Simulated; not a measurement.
# VMo: a scan of the volume

Aim, for VMo: follow energy and moments against volume.

Computed with an electronic-structure code (DFT PBEsol, scalar-relativistic, plane waves, PAW, unless a step's input says otherwise).

## Step 1: The system as given

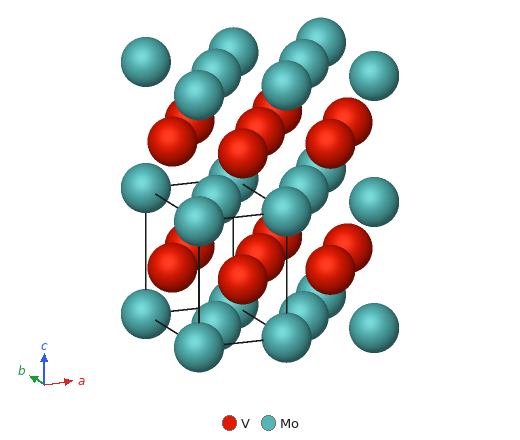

Start, viewed slightly off an axis; vanadium red, molybdenum teal. 2×1×2 cells are drawn. Atoms on the faces are drawn again on the opposite ones. The cell drawn here is the conventional one, which holds 2 of the cells typed in the input.

Coordinates:

```cif
data_structure
_symmetry_space_group_name_H-M 'P 1'
_symmetry_Int_Tables_number 1
_cell_length_a 2.7036
_cell_length_b 2.7036
_cell_length_c 4.2290
_cell_angle_alpha 90.000
_cell_angle_beta 90.000
_cell_angle_gamma 110.695
_cell_volume 28.92
loop_
_atom_site_label
_atom_site_type_symbol
_atom_site_fract_x
_atom_site_fract_y
_atom_site_fract_z
_atom_site_occupancy
V1 V 0.50000 0.50000 0.50000 1
Mo1 Mo 0.00000 0.00000 0.00000 1
```

Source of the structure: the Materials Project (structure only). It is taken as it stands there.

## Step 2: The base run, which the others are set against

Input file input.yaml:

```yaml
crystal:
  lattice:
    - [1.53727779, -2.2240280561, 0.0]
    - [1.53727779, 2.2240280561, 0.0]
    - [0.0, 0.0, 4.2290126323]
  atoms:
    - { symbol: V, position: [0.5, 0.5, 0.5] }
    - { symbol: Mo, position: [0.0, 0.0, 0.0] }
basis:
  ecutwfc: 420
kpoints:
  mp_grid: { grid: [16, 16, 10] }
hamiltonian:
  xc: pbesol
scf:
  occupations: { method: gaussian, width: 0.1 }
output:
  forces: true
  stress: true
  eigenvalues: true
  populations: true
  write_density: true
  write_potential: true
  elf: true
  volumetric_format: npy
```

It was run beforehand and gave: -3891.4738 eV/atom at zero smearing, pressure -5.68 GPa, largest force 0.000 eV/Å, no gap on the mesh, in 6 SCF cycles and 8.3 s.

## Step 3: V/V0 = 1.06, start: large parallel starting moments

Input file input.yaml:

```yaml
crystal:
  lattice:
    - [1.5674281463, -2.2676475234, 0.0]
    - [1.5674281463, 2.2676475234, 0.0]
    - [0.0, 0.0, 4.3119555061]
  atoms:
    - { symbol: V, position: [0.5, 0.5, 0.5], spin: 3.5 }
    - { symbol: Mo, position: [0.0, 0.0, 0.0] }
basis:
  ecutwfc: 420
kpoints:
  mp_grid: { grid: [16, 16, 10] }
hamiltonian:
  xc: pbesol
scf:
  occupations: { method: gaussian, width: 0.1 }
  lower_state_search: "off"
output:
  forces: true
  stress: true
  eigenvalues: true
  populations: true
magnetization:
  spin_polarized: true
```

Run with:

```sh
$ dft run input.yaml --threads 1 --pin off --max-ram 2560MiB --backend cpu --events-out ev --progress --plain --runs-dir out
```

The log of the run, shortened:

```text
Warning: RAYON_NUM_THREADS=1 ignored (pool sized by the plan → 1); use --threads N
[...]
Pseudopotentials: kind: paw
Pseudopotential: V, paw, valence charge 13, recommended cutoff 420 eV (normal), V.paw
Pseudopotential: Mo, paw, valence charge 14, recommended cutoff 420 eV (normal), Mo.paw
Functional definition: PBEsol
[...]
Crystal: 2 atoms, lattice volume = 30.653 Å³
Basis set: ecut = 420 eV, 613 PW (Γ), exchange–correlation on 40×40×60 points (8 copies of the dense FFT grid, shifted against one another)
Bands: 20, of which v1, the nominal top of the filled ones, is band 14 counted from 1 (13 counted from 0)
Symmetry: 8 space group operations
Space group: Cmmm (ITA 65), of the structure as read, at distance tolerance 3.1e-5 Å
Magnetic group: BNS 65.481 (UNI 579), of the structure as read, at distance tolerance 3.1e-5 Å
k-points: 438 of 2560
[...]
Starting moments: Σ|m| = 3.5 μB on 1 of 2 sites
[...]
SCF iter   1: F=—  HF=-7783.108735 eV  |F-HF|=—  |Δ(HF+E_count)|=         —  Δρ=1.41e-1 (↑1.13e-1 ↓1.41e-1)  dr2=1.15e1  dr2_m=3.34e0  M=1.388 μB ∫|m|=1.984 μB  β_m=0.30  ethr=3.10e-3  ⟨swp⟩=4.1  Hψ=66633  notcnv=0
[...]
spin-set hold released at iteration 8 (site moments contracting): the magnetisation degrees of freedom join the quasi-Newton model from the next iteration; the mixer history was flushed
[...]
SCF iter  21: F=-7782.825754 eV  HF=-7782.825754 eV  |F-HF|=1.40e-10  |Δ(HF+E_count)|=  4.82e-10  Δρ=2.69e-7 (↑2.69e-7 ↓2.51e-7)  dr2=1.53e-10  dr2_m=1.94e-12  M=0.000 μB ∫|m|=0.000 μB  ethr=2.49e-11  ⟨swp⟩=1.0  Hψ=37484  notcnv=0
WARN: the starting moments were not kept: the SCF closed with an absolute magnetisation of 1.4e-6 μB, where they sum to 3.5 μB in size (1 site). That is at most 0.1 of that sum. Measured as dr2_m measures the in/out step, that magnetisation stands 4.9e-13 eV from none, at or under the [...]
SCF converged after 21 iterations
Magnetization: 0.0000 μB (13.5000 up, 13.5000 down)
Absolute magnetization: 0.0000 μB (∫|ρ↑−ρ↓|, with the PAW one-centre terms)
Spin contamination: 0.0000 ħ² per cell (⟨S²⟩ above its minimum at these occupations)
Per-site moments (μB) at R_I (Å): [(-4.017668161952542e-7, 1.0995327409778097), (5.243466650944147e-7, 1.0995327409778097)]
Free energy (F): -7782.825754 eV
[...]
E sigma→0 (E₀):  -7782.821624 eV
Entropy (-TS):   -0.008259 eV (-4.129 meV/atom)
Fermi energy:    17.504966 eV
[...]
--- Forces (eV/Å), atoms counted from 1 ---
  atom   1  V      0.00000000    -0.00000000     0.00000000
  atom   2  Mo     0.00000000     0.00000000     0.00000000
[...]
--- Stress (GPa, compression-positive) ---
      -16.995677       0.000000       0.000000
        0.000000     -17.204273      -0.000000
        0.000000      -0.000000     -16.501676
  P = ⅓ Tr σ = -16.9005 GPa (-169.005 kbar)
--- Band table (eV; the first three rows and the last of 876) ---
  k-point 0 ↑: bands = ["-46.1295", "-42.9479", "-20.1543", "-19.9165", "-19.7911", "-16.9457", "-16.6116", "-16.4482", "10.9265", "13.5193", "15.4224", "17.0235", "17.3079", "17.7497", "19.4077", "19.4823", "19.6054", "19.7668", "20.0867", "22.0025"]
[...]
--- Löwdin populations: 2 sites ---
  site symbol       q [e]    m [muB]
     0      V     12.6483    -0.0000
     1     Mo     14.1459     0.0000
  spilling = 0.007623 (of n_electrons = 27.000000)
```

It took 33 s on 1 thread of Intel Xeon 6975P-C (Granite Rapids), shared host; peak memory 0.65 GiB.

Result: -3891.4108 eV/atom at zero smearing, pressure -16.90 GPa and no gap on the mesh. The moments have vanished. The log warns that the starting moments were lost.

## Step 4: V/V0 = 1.12, start: large parallel starting moments

Edit input.yaml of step 3 so:

```diff
@@ -2,5 +2,5 @@
   lattice:
-    - [1.5674281463, -2.2676475234, 0.0]
-    - [1.5674281463, 2.2676475234, 0.0]
-    - [0.0, 0.0, 4.3119555061]
+    - [1.5964611715, -2.3096505127, 0.0]
+    - [1.5964611715, 2.3096505127, 0.0]
+    - [0.0, 0.0, 4.39182463]
   atoms:
```

Run with:

```sh
$ dft run input.yaml --threads 1 --pin off --max-ram 2560MiB --backend cpu --events-out ev --progress --plain --runs-dir out
```

The log of the run, shortened:

```text
Warning: RAYON_NUM_THREADS=1 ignored (pool sized by the plan → 1); use --threads N
[...]
[... 4 set-up lines as earlier in the session ...]
[...]
Crystal: 2 atoms, lattice volume = 32.388 Å³
Basis set: ecut = 420 eV, 633 PW (Γ), exchange–correlation on 40×40×60 points (8 copies of the dense FFT grid, shifted against one another)
Bands: 20, of which v1, the nominal top of the filled ones, is band 14 counted from 1 (13 counted from 0)
[... 1 set-up line as earlier in the session ...]
Space group: Cmmm (ITA 65), of the structure as read, at distance tolerance 3.2e-5 Å
Magnetic group: BNS 65.481 (UNI 579), of the structure as read, at distance tolerance 3.2e-5 Å
k-points: 438 of 2560
[...]
Starting moments: Σ|m| = 3.5 μB on 1 of 2 sites
[...]
WARN: the starting moments were not kept: the SCF closed with an absolute magnetisation of 7.5e-6 μB, where they sum to 3.5 μB in size (1 site). That is at most 0.1 of that sum. Measured as dr2_m measures the in/out step, that magnetisation stands 1.5e-11 eV from none, at or under the [...]
Spin contamination: 0.0000 ħ² per cell (⟨S²⟩ above its minimum at these occupations)
Per-site moments (μB) at R_I (Å): [(-3.7482042618359792e-6, 1.1198990728216427), (2.250467548713319e-6, 1.1198990728216427)]
Free energy (F): -7782.596183 eV
[...]
E sigma→0 (E₀):  -7782.591434 eV
Entropy (-TS):   -0.009497 eV (-4.748 meV/atom)
Fermi energy:    16.380813 eV
[...]
--- Forces (eV/Å), atoms counted from 1 ---
  atom   1  V     -0.00000000     0.00000000     0.00000000
  atom   2  Mo     0.00000000     0.00000000     0.00000000
[...]
--- Stress (GPa, compression-positive) ---
      -25.297504       0.000000       0.000000
        0.000000     -25.110848       0.000000
        0.000000       0.000000     -24.765514
  P = ⅓ Tr σ = -25.0580 GPa (-250.580 kbar)
--- Band table (eV; the first three rows and the last of 876) ---
  k-point 0 ↑: bands = ["-47.3342", "-44.1186", "-21.3148", "-21.1392", "-21.0372", "-18.1213", "-17.8363", "-17.6992", "9.9678", "12.6517", "14.4715", "15.9510", "16.2183", "16.6257", "18.1564", "18.2400", "18.2989", "18.5044", "18.7913", "20.5539"]
[...]
--- Löwdin populations: 2 sites ---
  site symbol       q [e]    m [muB]
     0      V     12.6382    -0.0000
     1     Mo     14.1448     0.0000
  spilling = 0.008040 (of n_electrons = 27.000000)
```

It took 34 s on 1 thread of Intel Xeon 6975P-C (Granite Rapids), shared host; peak memory 0.68 GiB.

This run gives -3891.2957 eV/atom at zero smearing, pressure -25.06 GPa and no gap on the mesh. The moments have vanished. The log warns that the starting moments were lost.

## Step 5: V/V0 = 1.2, start: large parallel starting moments

Edit input.yaml of step 4 so:

```diff
@@ -2,5 +2,5 @@
   lattice:
-    - [1.5964611715, -2.3096505127, 0.0]
-    - [1.5964611715, 2.3096505127, 0.0]
-    - [0.0, 0.0, 4.39182463]
+    - [1.6336014168, -2.3633824719, 0.0]
+    - [1.6336014168, 2.3633824719, 0.0]
+    - [0.0, 0.0, 4.4939965129]
   atoms:
```

Run with:

```sh
$ dft run input.yaml --threads 1 --pin off --max-ram 2560MiB --backend cpu --events-out ev --progress --plain --runs-dir out
```

The log of the run, shortened:

```text
Warning: RAYON_NUM_THREADS=1 ignored (pool sized by the plan → 1); use --threads N
[...]
[... 4 set-up lines as earlier in the session ...]
[...]
Crystal: 2 atoms, lattice volume = 34.701 Å³
Basis set: ecut = 420 eV, 673 PW (Γ), exchange–correlation on 40×40×64 points (8 copies of the dense FFT grid, shifted against one another)
Bands: 20, of which v1, the nominal top of the filled ones, is band 14 counted from 1 (13 counted from 0)
[... 1 set-up line as earlier in the session ...]
Space group: Cmmm (ITA 65), of the structure as read, at distance tolerance 3.3e-5 Å
Magnetic group: BNS 65.481 (UNI 579), of the structure as read, at distance tolerance 3.3e-5 Å
k-points: 438 of 2560
[...]
Starting moments: Σ|m| = 3.5 μB on 1 of 2 sites
[...]
WARN: the starting moments were not kept: the SCF closed with an absolute magnetisation of 1.8e-5 μB, where they sum to 3.5 μB in size (1 site). That is at most 0.1 of that sum. Measured as dr2_m measures the in/out step, that magnetisation stands 9.8e-11 eV from none, at or under the [...]
Spin contamination: 0.0000 ħ² per cell (⟨S²⟩ above its minimum at these occupations)
Per-site moments (μB) at R_I (Å): [(1.0300320273318626e-5, 1.1459525259117327), (-5.3410391505677485e-6, 1.1459525259117327)]
Free energy (F): -7782.176702 eV
[...]
E sigma→0 (E₀):  -7782.171252 eV
Entropy (-TS):   -0.010900 eV (-5.450 meV/atom)
Fermi energy:    15.053880 eV
[...]
--- Forces (eV/Å), atoms counted from 1 ---
  atom   1  V     -0.00000000     0.00000000     0.00000000
  atom   2  Mo     0.00000000     0.00000000     0.00000000
[...]
--- Stress (GPa, compression-positive) ---
      -32.845046       0.000000       0.000000
        0.000000     -32.261270       0.000000
        0.000000       0.000000     -32.357579
  P = ⅓ Tr σ = -32.4880 GPa (-324.880 kbar)
--- Band table (eV; the first three rows and the last of 876) ---
  k-point 0 ↑: bands = ["-48.7652", "-45.5151", "-22.7039", "-22.5880", "-22.5105", "-19.5162", "-19.2871", "-19.1788", "8.8582", "11.6211", "13.3370", "14.6754", "14.9224", "15.2902", "16.6740", "16.7659", "16.7778", "17.0060", "17.2554", "18.8435"]
[...]
--- Löwdin populations: 2 sites ---
  site symbol       q [e]    m [muB]
     0      V     12.6263     0.0000
     1     Mo     14.1426    -0.0000
  spilling = 0.008561 (of n_electrons = 27.000000)
```

It took 35 s on 1 thread of Intel Xeon 6975P-C (Granite Rapids), shared host; peak memory 0.7 GiB.

Read-out: -3891.0856 eV/atom at zero smearing, pressure -32.49 GPa and no gap on the mesh. The moments have vanished. The log warns that the starting moments were lost.

## Step 6: V/V0 = 1.3, start: large parallel starting moments

Edit input.yaml of step 5 so:

```diff
@@ -2,5 +2,5 @@
   lattice:
-    - [1.6336014168, -2.3633824719, 0.0]
-    - [1.6336014168, 2.3633824719, 0.0]
-    - [0.0, 0.0, 4.4939965129]
+    - [1.6777740393, -2.4272883922, 0.0]
+    - [1.6777740393, 2.4272883922, 0.0]
+    - [0.0, 0.0, 4.6155142893]
   atoms:
```

Run with:

```sh
$ dft run input.yaml --threads 1 --pin off --max-ram 2560MiB --backend cpu --events-out ev --progress --plain --runs-dir out
```

The log of the run, shortened:

```text
Warning: RAYON_NUM_THREADS=1 ignored (pool sized by the plan → 1); use --threads N
[...]
[... 4 set-up lines as earlier in the session ...]
[...]
Crystal: 2 atoms, lattice volume = 37.593 Å³
Basis set: ecut = 420 eV, 735 PW (Γ), exchange–correlation on 40×40×64 points (8 copies of the dense FFT grid, shifted against one another)
Bands: 20, of which v1, the nominal top of the filled ones, is band 14 counted from 1 (13 counted from 0)
[... 2 set-up lines as earlier in the session ...]
Magnetic group: BNS 65.481 (UNI 579), of the structure as read, at distance tolerance 3.3e-5 Å
k-points: 438 of 2560
[...]
Starting moments: Σ|m| = 3.5 μB on 1 of 2 sites
[...]
WARN: the starting moments were not kept: the SCF closed with an absolute magnetisation of 8.2e-6 μB, where they sum to 3.5 μB in size (1 site). That is at most 0.1 of that sum. Measured as dr2_m measures the in/out step, that magnetisation stands 3.0e-11 eV from none, at or under the [...]
Spin contamination: 0.0000 ħ² per cell (⟨S²⟩ above its minimum at these occupations)
Per-site moments (μB) at R_I (Å): [(-5.508214952158942e-6, 1.1769391104267446), (1.5149077627595822e-6, 1.1769391104267446)]
Free energy (F): -7781.535814 eV
[...]
E sigma→0 (E₀):  -7781.529590 eV
Entropy (-TS):   -0.012449 eV (-6.224 meV/atom)
Fermi energy:    13.621086 eV
[...]
--- Forces (eV/Å), atoms counted from 1 ---
  atom   1  V      0.00000000     0.00000000     0.00000000
  atom   2  Mo    -0.00000000     0.00000000     0.00000000
[...]
--- Stress (GPa, compression-positive) ---
      -38.358927       0.000000       0.000000
        0.000000     -37.498105       0.000000
        0.000000       0.000000     -38.001150
  P = ⅓ Tr σ = -37.9527 GPa (-379.527 kbar)
--- Band table (eV; the first three rows and the last of 876) ---
  k-point 0 ↑: bands = ["-50.3168", "-47.0364", "-24.2218", "-24.1553", "-24.1004", "-21.0299", "-20.8569", "-20.7768", "7.6868", "10.5009", "12.0979", "13.2877", "13.5124", "13.8392", "15.0693", "15.1618", "15.1673", "15.3804", "15.5909", "16.9991"]
[...]
--- Löwdin populations: 2 sites ---
  site symbol       q [e]    m [muB]
     0      V     12.6136    -0.0000
     1     Mo     14.1400     0.0000
  spilling = 0.009126 (of n_electrons = 27.000000)
```

Run time: 43 s. Hardware: 1 thread of Intel Xeon 6975P-C (Granite Rapids), shared host; peak memory 0.73 GiB.

Read-out: -3890.7648 eV/atom at zero smearing, pressure -37.95 GPa and no gap on the mesh. The moments have vanished. The log warns that the starting moments were lost.

## Step 7: What the volume changes

The cell is scaled evenly at fixed fractional positions; V0 is the volume of the base cell. Start: large parallel starting moments.

| V/V0 | energy above the lowest (meV/atom) | pressure (GPa) |
| --- | --- | --- |
| 1.06 | 0.00 | -16.9 |
| 1.12 | 115 | -25.1 |
| 1.20 | 325 | -32.5 |
| 1.30 | 646 | -38.0 |

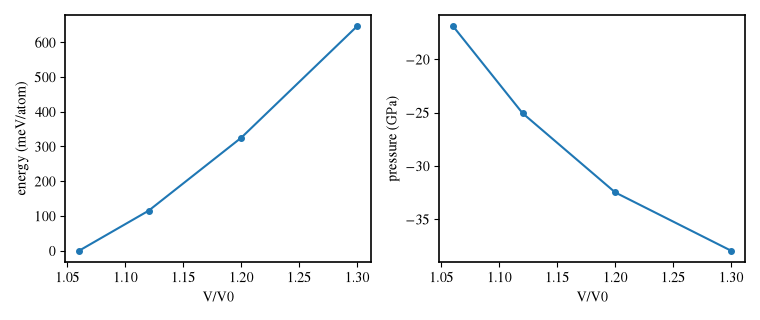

Energy above the lowest point and pressure against volume.

## Step 8: Summary of results

| quantity | value |
| --- | --- |
| lowest point, start “large parallel starting moments” | V/V0 = 1.06 |

In words: For the start “large parallel starting moments” the lowest point lies at V/V0 = 1.06, the smallest volume tried; all points are expanded cells, and the minimum lies below them. From this start no run keeps a moment; that shows where this start leads, and other orders were not tried at these volumes.
